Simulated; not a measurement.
**The cluster Sn5H2: inputs that go wrong**

Aim: try 2 inputs for the cluster Sn5H2 as typed, read how each ends, and find what has to change.

Program: an electronic-structure code, Gaussian basis. Level of theory: the settings change from run to run. These are calculated values, not measurements.

1 further run of the same task is left out (set aside as unsound or not needed). Runs told in other sessions of the task aren't counted.

**1. The molecule**

The structure was relaxed beforehand with PBE-D4/def2-SVP. Sn takes a core potential in def2 sets; no spin-orbit term is included.

7 atoms, charge 0, spin multiplicity 1.

Atoms are counted from 1 here; the program's logs count them from 0.

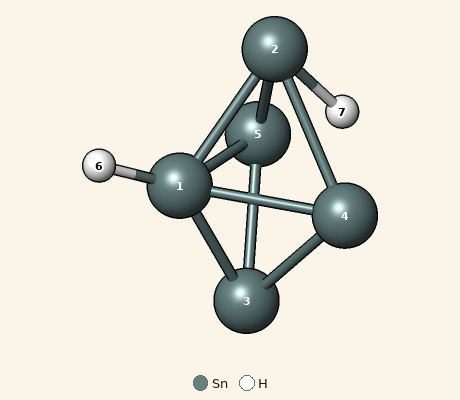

The geometry (tin teal, hydrogen white); atoms are numbered from 1 in the order of the file.

**2. Attempt 1**

Contents of in.yaml:

```yaml
crystal:
  periodic: [false, false, false]
  atoms:
    - {symbol: Sn, position_ang: [-0.795857, 0.956127, -0.075318]}
    - {symbol: Sn, position_ang: [-1.067339, -1.590927, 0.754893]}
    - {symbol: Sn, position_ang: [1.626227, 1.553238, -0.889989]}
    - {symbol: Sn, position_ang: [0.490288, -0.897303, -1.600449]}
    - {symbol: Sn, position_ang: [1.281014, -0.004461, 1.401578]}
    - {symbol: H, position_ang: [-2.245739, 1.580662, 0.122400]}
    - {symbol: H, position_ang: [0.711404, -1.597337, 0.286893]}
basis:
  gaussian: {orbitals: def2-TZVP, fitting: {mean_field: cc-pVTZ-jkfit}, final_grid: {core_spheres: 20, valence_spheres: 16, degree: 47}}
hamiltonian: {xc: {name: r2SCAN}}
output: {forces: true}
```

Command:

```console
> dft run in.yaml --threads 4 --pin off --events-out ev --progress --plain --max-ram 4787MiB
```

The program printed:

```text
Functional definition: r2SCAN
  name "r2SCAN"
  cite "Furness, Kaplan, Ning, Perdew & Sun, J. Phys. Chem. Lett. 11, 8208 (2020) doi:10.1021/acs.jpclett.0c02405"
  cite "Furness, Kaplan, Ning, Perdew & Sun, J. Phys. Chem. Lett. 11, 9248 (2020) doi:10.1021/acs.jpclett.0c03077"
  parent r2scan
  parameter k0 = 0.174
  parameter k1 = 0.065
  parameter a1 = 4.9479
  exchange = r2scan_x(k0 = k0, k1 = k1, a1 = a1)
  correlation = r2scan_c
Error: <dir> the basis set cc-pVTZ-JKFIT has no functions for Sn
```

Wall time 0.3 s (4 threads of Arm Neoverse V1, shared host).

**Diagnosis.** Refused before any calculation. The fitting set named has no entry for an element of this molecule. Cure: leave the fitting key out, or name a set that covers all elements and suits the basis. Its coordinates are also moved off the relaxed structure.

**3. Attempt 2**

Contents of in.yaml:

```yaml
crystal:
  periodic: [false, false, false]
  atoms:
    - {symbol: Sn, position_ang: [-0.865062, 1.039269, -0.081867]}
    - {symbol: Sn, position_ang: [-1.160151, -1.729269, 0.820536]}
    - {symbol: Sn, position_ang: [1.767639, 1.688302, -0.967379]}
    - {symbol: Sn, position_ang: [0.532922, -0.975329, -1.739619]}
    - {symbol: Sn, position_ang: [1.392407, -0.004849, 1.523455]}
    - {symbol: H, position_ang: [-2.441021, 1.718111, 0.133044]}
    - {symbol: H, position_ang: [0.773265, -1.736236, 0.311840]}
basis:
  gaussian: {orbitals: def2-TZVPD}
hamiltonian: {xc: {name: HF}}
correlation: {method: mp2, frozen_orbitals: {Sn: 0}}
scf: {lower_state_search: off}
output: {forces: true}
```

Same command.

The program printed:

```text
Functional definition: HF
  name "HF"
  cite "Fock, Z. Phys. 61, 126 (1930) doi:10.1007/BF01340294"
  parent pbe
  exchange = exact_x
  correlation = 0
these checks for a lower state are left out or cut short: starts, cluster_reference, orbital_swaps, neighbouring_geometries, increment
Error: "frozen_orbitals" has no count for H
```

It took 0.05 s on 4 threads of Arm Neoverse V1, shared host.

Diagnosis: The program refused the input. Frozen orbitals are typed for one element alone, and the program wants a count for each. Cure: leave frozen_orbitals out, or give every element a count that its core really has.

**4. How the tries ended**

```tsv
attempt	level	ended	cause	time
1	r2SCAN/def2-TZVP	refused	the fitting set named has no entry for an element of this molecule	0.3 s
2	MP2/def2-TZVPD	refused	frozen orbitals are typed for one element alone, and the program wants a count for each	0.05 s
```

In words: 2 refused. A refusal costs next to no computing time.
